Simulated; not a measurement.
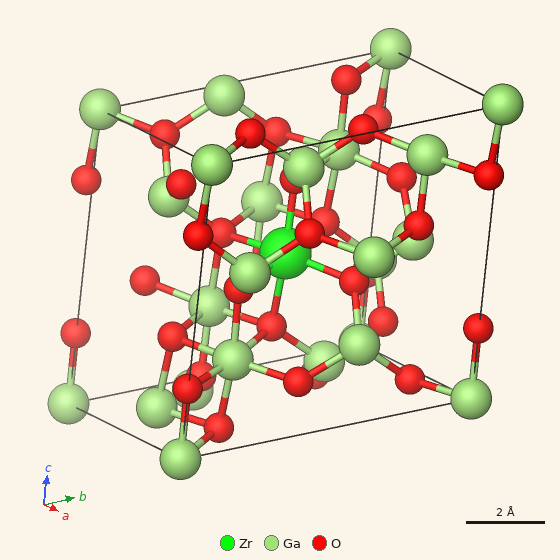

View slightly off an axis, drawn as a ball-and-stick model. One supercell is outlined, and atoms on its boundary appear in each equivalent place. The host is Ga2O3, in a cell of 40 sites, and the cell carries a charge of +1.

What defect is present?

Answer. Zirconium on a gallium site (a substitutional impurity). It is bonded to six O in a distorted octahedral arrangement at about 2.0 to 2.2 Å. Not all metal-metal contacts are counted.

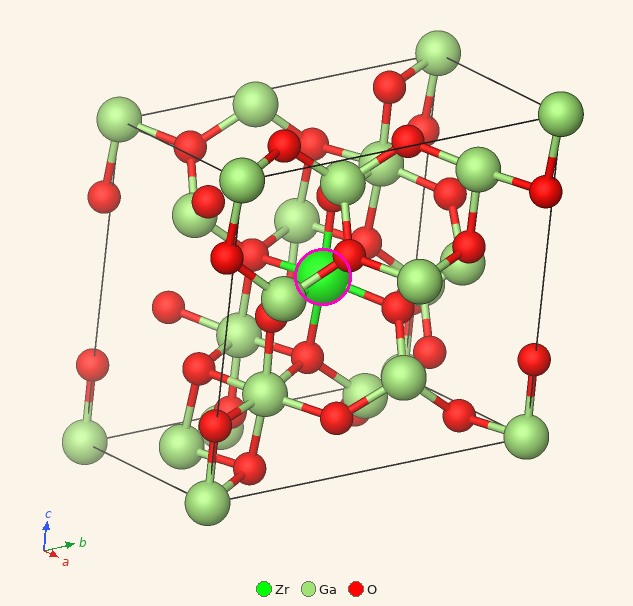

The same cell with a ring at the defect's site.

The atoms were relaxed in the host's cell with DFT PBEsol, scalar-relativistic, plane waves, PAW.

Run time: a run of the PBEsol relaxation behind this (40 atoms in its input) took 27 s on 8 threads of Arm Neoverse V2, with a peak memory of 2.1 GiB. The machine was shared, so the time is rough. The program was a development build.
